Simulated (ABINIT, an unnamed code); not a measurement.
# A GW chain in ABINIT: BaZnBO3F (P-6)

How does a plane-wave GW calculation on BaZnBO3F (P-6) run from the first input to the gap?

Main program and level: ABINIT 10.8.3; LDA and many-body steps on it, plane waves.

### 1. The structure

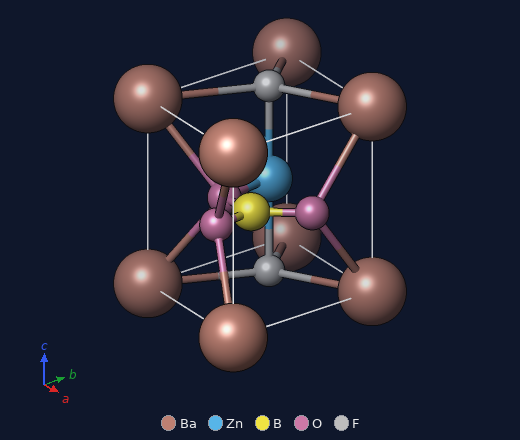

Start, viewed slightly off an axis; barium pink, zinc blue, boron yellow, oxygen pink, fluorine light grey. Some periodic images of atoms are drawn too.

The cell and positions come from the Crystallography Open Database and are kept as given unless a step says otherwise. Spin-orbit coupling is left out unless a step names it.

### 2. Ground state

This step: ABINIT 10.8.3; DFT, LDA, plane waves, norm-conserving pseudopotentials.

The ground-state density comes first.

File run.abi:

```
acell 3*1.0 Angstrom
rprim 
  5.065789999979 0.000000000005 0.000000000000
  -2.532894999994 4.387102830216 0.000000000000
  0.000000000000 0.000000000000 4.279990000000
ntypat 5
znucl 56 30 5 8 9
natom 7
typat 1 2 3 4 4 4 5
xred 
  0.000000000000 0.000000000000 0.000000000000
  0.333333333333 0.666666666667 0.500000000000
  0.666666666667 0.333333333333 0.500000000000
  0.386200000000 0.313000000000 0.500000000000
  0.926800000000 0.613800000000 0.500000000000
  0.687000000000 0.073200000000 0.500000000000
  0.333333333333 0.666666666667 0.000000000000
pp_dirpath "pseudos"
pseudos "Ba.upf, Zn.upf, B.upf, O.upf, F.upf"
ecut 36
ngkpt 6 6 6
nshiftk 1
shiftk 0 0 0
kptopt 1
chksymbreak 0
nband 36
occopt 1
tolvrs 1e-10
nstep 60
prtwf 0
optforces 0
optstress 0
indata_prefix "in"
outdata_prefix "out"
tmpdata_prefix "tmp"
```

Command:

```
> OMP_NUM_THREADS=1 mpirun -n 4 abinit run.abi > log
```

Numbers of over 12 decimals in the logs are rounded to 6 here.

What it wrote:

```text
.Version 10.8.3 of ABINIT. v10.8.2 released Aug 2026.

 Symmetries : space group P-6 (#174); Bravais hP (primitive hexag.)
================================================================================
 Values of the parameters that define the memory need of the present run
     intxc =       0    ionmov =       0      iscf =       7    lmnmax =       6
     lnmax =       6     mgfft =      54  mpssoang =       3    mqgrid =    3001
     natom =       7  nloc_mem =       1    nspden =       1   nspinor =       1
    nsppol =       1      nsym =       6    n1xccc =    2501    ntypat =       5
    occopt =       1   xclevel =       1
-    mband =          36        mffmem =           1         mkmem =           8
       mpw =        6651          nfft =      131220          nkpt =          32
================================================================================
  Rough estimation (10% accuracy) of disk space for files :
================================================================================

--------------------------------------------------------------------------------
------------- Echo of variables that govern the present computation ------------
--------------------------------------------------------------------------------
 -outvars: echo values of preprocessed input variables --------
            acell      1.8897261259E+00  1.8897261259E+00  1.8897261259E+00 Bohr

      chksymbreak           0
             ecut      3.60000000E+01 Hartree
-          fftalg         312

              ixc       -1012
              kpt      0.00000000E+00  0.00000000E+00  0.00000000E+00
                       1.66666667E-01  0.00000000E+00  0.00000000E+00
                       3.33333333E-01  0.00000000E+00  0.00000000E+00
                       5.00000000E-01  0.00000000E+00  0.00000000E+00
                       1.66666667E-01  1.66666667E-01  0.00000000E+00
                       3.33333333E-01  1.66666667E-01  0.00000000E+00
                       5.00000000E-01  1.66666667E-01  0.00000000E+00
                       3.33333333E-01  3.33333333E-01  0.00000000E+00
                       0.00000000E+00  0.00000000E+00  1.66666667E-01
   [... 21 further rows ...]
                       5.00000000E-01  1.66666667E-01  5.00000000E-01
                       3.33333333E-01  3.33333333E-01  5.00000000E-01
         kptrlatt        6    0    0      0    6    0      0    0    6
          kptrlen      4.85280535E+01
P           mkmem           8
            natom           7
            nband          36
            ngfft          54      54      45
             nkpt          32
            nstep          60
             nsym           6
           ntypat           5
              occ      2.000000  2.000000  2.000000  2.000000  2.000000  2.000000
                       2.000000  2.000000  2.000000  2.000000  2.000000  2.000000
                       2.000000  2.000000  2.000000  2.000000  2.000000  2.000000
                       2.000000  2.000000  2.000000  2.000000  2.000000  2.000000
                       2.000000  2.000000  2.000000  2.000000  2.000000  0.000000
                       0.000000  0.000000  0.000000  0.000000  0.000000  0.000000
        optforces           0
        optstress           0
            prtwf           0
            rprim      5.0657900000E+00  5.0000000000E-12  0.0000000000E+00
[...]
spgroup         174

           tolvrs      1.00000000E-10

             xred      0.0000000000E+00  0.0000000000E+00  0.0000000000E+00
[...]
znucl       56.00000   30.00000    5.00000    8.00000    9.00000

================================================================================

 chkinp: Checking input parameters for consistency.

================================================================================
== DATASET  1 ==================================================================
-   mpi_nproc: 4, omp_nthreads: 1 (-1 if OMP is not activated)

--- !DatasetInfo
iteration_state: {dtset: 1, }
dimensions: {natom: 7, nkpt: 32, mband: 36, nsppol: 1, nspinor: 1, nspden: 1, mpw: 6651, }
cutoff_energies: {ecut:  36.0, pawecutdg:  -1.0, }
electrons: {nelect:   5.80000000E+01, charge:   0.00000000E+00, occopt:   1.00000000E+00, tsmear:   1.00000000E-02, }

 Real(R)+Recip(G) space primitive vectors, cartesian coordinates (Bohr,Bohr^-1):
 R(1)=  9.5729557  0.0000000  0.0000000  G(1)=  0.1044609  0.0603106  0.0000000
 R(2)= -4.7864779  8.2904228  0.0000000  G(2)=  0.0000000  0.1206211  0.0000000
 R(3)=  0.0000000  0.0000000  8.0880089  G(3)=  0.0000000  0.0000000  0.1236398
 Unit cell volume ucvol=  6.4189553E+02 bohr^3
 Angles (23,13,12)=  9.00000000E+01  9.00000000E+01  1.20000000E+02 degrees

 getcut: wavevector=  0.0000  0.0000  0.0000  ngfft=  54  54  45
         ecut(hartree)=     36.000   => boxcut(ratio)=   2.01416

--- Pseudopotential description ------------------------------------------------
- Ba Generated using ONCVPSP code by D. R. Hamann
- 56.00000  10.00000  180309                  znucl, zion, pspdat
12 -1012 2 -1 1912                            pspcod,pspxc,lmax,lloc,mmax
     nproj     2     2     2
  pspatm : epsatm=   25.95172157
         --- l  ekb(1:nproj) -->
[...]
pspatm: atomic psp has been read  and splines computed

- Zn Generated using ONCVPSP code by D. R. Hamann
[...]
2   -1.033686
 pspatm: atomic psp has been read  and splines computed

- F Generated using ONCVPSP code by D. R. Hamann
-  9.00000   7.00000  201202                  znucl, zion, pspdat
12 -1012 2 -1 824                             pspcod,pspxc,lmax,lloc,mmax
     nproj     2     2     1
  pspatm : epsatm=    4.94580260
         --- l  ekb(1:nproj) -->
[...]
2   -2.364936
 pspatm: atomic psp has been read  and splines computed

   4.61960088E+03                                ecore*ucvol(ha*bohr**3)
--------------------------------------------------------------------------------

_setup2: Arith. and geom. avg. npw (full set) are    6625.190    6625.175

================================================================================

--- !BeginCycle
iteration_state: {dtset: 1, }
solver: {iscf: 7, nstep: 60, nline: 4, wfoptalg: 0, }
tolerances: {tolvrs: 1.00E-10, }

     iter   Etot(hartree)      deltaE(h)  residm     vres2
 ETOT  1  -303.66252617589    -3.037E+02 2.571E-01 4.086E+04
 ETOT  2  -301.59587176962     2.067E+00 1.891E-01 7.844E+04
 ETOT  3  -313.31266266651    -1.172E+01 3.297E-01 7.522E+03
 ETOT  4  -313.95013085028    -6.375E-01 7.034E-02 4.662E+03
 ETOT  5  -314.17576532057    -2.256E-01 5.878E-02 2.684E+03
 ETOT  6  -314.32862081541    -1.529E-01 3.582E-02 1.449E+03
 ETOT  7  -314.39343041747    -6.481E-02 3.270E-02 8.946E+02
 ETOT  8  -314.49080903364    -9.738E-02 7.441E-03 5.669E+01
 ETOT  9  -314.49642250122    -5.613E-03 1.109E-02 1.051E+01
 ETOT 10  -314.49772344718    -1.301E-03 2.200E-03 5.284E-02
[...]
ETOT 14  -314.49773529358    -1.072E-08 2.850E-04 7.061E-06
 ETOT 15  -314.49773529529    -1.712E-09 5.735E-04 9.274E-08
 ETOT 16  -314.49773529530    -9.550E-12 3.305E-04 3.603E-09
 ETOT 17  -314.49773529529     7.731E-12 9.197E-04 1.332E-10
 ETOT 18  -314.49773529530    -1.091E-11 4.474E-04 5.771E-12

 At SCF step   18       vres2   =  5.77E-12 < tolvrs=  1.00E-10 =>converged.

--- !ResultsGS
iteration_state: {dtset: 1, }
comment   : Summary of ground state results
lattice_vectors:
- [  9.5729557,   0.0000000,   0.0000000, ]
- [ -4.7864779,   8.2904228,   0.0000000, ]
- [  0.0000000,   0.0000000,   8.0880089, ]
lattice_lengths: [   9.57296,    9.57296,    8.08801, ]
lattice_angles: [ 90.000,  90.000, 120.000, ] # degrees, (23, 13, 12)
lattice_volume:   6.4189553E+02
convergence: {deltae: -1.091E-11, res2:  5.771E-12, residm:  4.474E-04, diffor:  0.000E+00, }
etotal    :  -3.14497735E+02
entropy   :   0.00000000E+00
fermie    :   1.15760565E-01
cartesian_stress_tensor: null
pressure_GPa: null
xred      :
- [  0.0000E+00,   0.0000E+00,   0.0000E+00, Ba]
- [  3.3333E-01,   6.6667E-01,   5.0000E-01, Zn]
- [  6.6667E-01,   3.3333E-01,   5.0000E-01,  B]
- [  3.8620E-01,   3.1300E-01,   5.0000E-01,  O]
- [  9.2680E-01,   6.1380E-01,   5.0000E-01,  O]
- [  6.8700E-01,   7.3200E-02,   5.0000E-01,  O]
- [  3.3333E-01,   6.6667E-01,   0.0000E+00,  F]
cartesian_forces: null
force_length_stats: {min: null, max: null, mean: null, }

 Integrated electronic density in atomic spheres:
 ------------------------------------------------
 Atom  Sphere_radius  Integrated_density
[...]
================================================================================

 ----iterations are completed or convergence reached----

 Mean square residual over all n,k,spin=   60.355E-08; max=  44.741E-05
 reduced coordinates (array xred) for    7 atoms
[...]
0.666666666667      0.333333333333      0.500000000000
       0.386200000000      0.313000000000      0.500000000000
       0.926800000000      0.613800000000      0.500000000000
       0.687000000000      0.073200000000      0.500000000000
       0.333333333333      0.666666666667      0.000000000000
 rms dE/dt=  0.0000E+00; max dE/dt=  0.0000E+00; dE/dt below (all hartree)
    1       0.000000000000      0.000000000000      0.000000000000
    2       0.000000000000      0.000000000000      0.000000000000
    3       0.000000000000      0.000000000000      0.000000000000
    4       0.000000000000      0.000000000000      0.000000000000
    5       0.000000000000      0.000000000000      0.000000000000
    6       0.000000000000      0.000000000000      0.000000000000
    7       0.000000000000      0.000000000000      0.000000000000

 cartesian coordinates (angstrom) at end:
    1      0.000000     0.000000     0.000000
    2     -3e-12     2.924735     2.139995
    3      2.532895     1.462368     2.139995
    4      1.163612     1.373163     2.139995
    5      3.140283     2.692804     2.139995
    6      3.294790     0.321136     2.139995
    7     -3e-12     2.924735     0.000000
 length scales=  1.889726125908  1.889726125908  1.889726125908 bohr
              =  1.000000000000  1.000000000000  1.000000000000 angstroms
 prteigrs : about to open file out_EIG
 Fermi (or HOMO) energy (hartree) =   0.11576   Average Vxc (hartree)=  -0.39183
 Eigenvalues (hartree) for nkpt=  32  k points:
 kpt#   1, nband= 36, wtk=  0.00463, kpt=  0.0000  0.0000  0.0000 (reduced coord)
  -4.37642   -2.70942   -2.70905   -2.70905   -0.80892   -0.66316   -0.55770   -0.50234
  -0.50234   -0.26372   -0.26372   -0.25886   -0.11864   -0.07672   -0.07672   -0.04519
  -0.04338   -0.04338   -0.03546   -0.03546   -0.02507    0.00398    0.00398    0.01210
   0.05661    0.06950    0.06950    0.09378    0.09378    0.24768    0.33635    0.36650
   0.36650    0.40521    0.40521    0.40569
 prteigrs : prtvol=0 or 1, do not print more k-points.

--- !EnergyTerms
iteration_state     : {dtset: 1, }
comment             : Components of total free energy in Hartree
kinetic             :  1.50748920250502E+02
hartree             :  1.31713384144485E+02
xc                  : -4.79655380759301E+01
Ewald energy        : -1.61279680519535E+02
psp_core            :  7.19681108194042E+00
local_psp           : -3.39283296596969E+02
non_local_psp       : -5.56283355797958E+01
total_energy        : -3.14497735295302E+02
total_energy_eV     : -8.55791934860677E+03
band_energy         : -3.28320843159130E+01

== END DATASET(S) ==============================================================
================================================================================

 -outvars: echo values of variables after computation  --------
           etotal     -3.1449773530E+02
            nband          36
             nkpt          32
          spgroup         174
 [... the other variables as echoed above ...]

 Calculation completed.
```

Elapsed: 2.6 min, on 4 MPI ranks of Arm Neoverse V1, shared host; peak memory 0.47 GiB.

Numbers from this step:

| Quantity | Value |
| --- | --- |
| total energy | -8557.9193 eV |
| gap | 3.590 eV |
| k of the valence top | 0.3333, 0.3333, 0 |
| k of the conduction bottom | 0, 0, 0 |
| least direct gap | 4.188 eV |

The gap is indirect, with the least direct gap 0.60 eV higher.

(Continued in part 2 of 3.)

[Paths, hosts, dates, memory and timing lines, banners, echoed tables and standing remarks are left out of the program output.]

[Logs are printed without paths, hosts, clocks, repeated set-up lines and the standing remarks that a program may print on its own settings, such as how far it seeks lower states.]

[Runs of the session that timed out or met a known fault of the program may be left out.]

[Hosts, paths, dates, database ids (printed as entryN), source tags and the programs' standing remarks are cut or masked in the printed files.]

[G0W0 gaps are taken among the corrected bands and points alone; a level outside them can change the order at an edge.]

[Where the unnamed code stands beside ABINIT at settings called matched, ABINIT's density can come from a denser mesh and the files from another edition; pairs whose starting gaps differed by over 0.03 eV were left out, so agreement reads better than it is.]
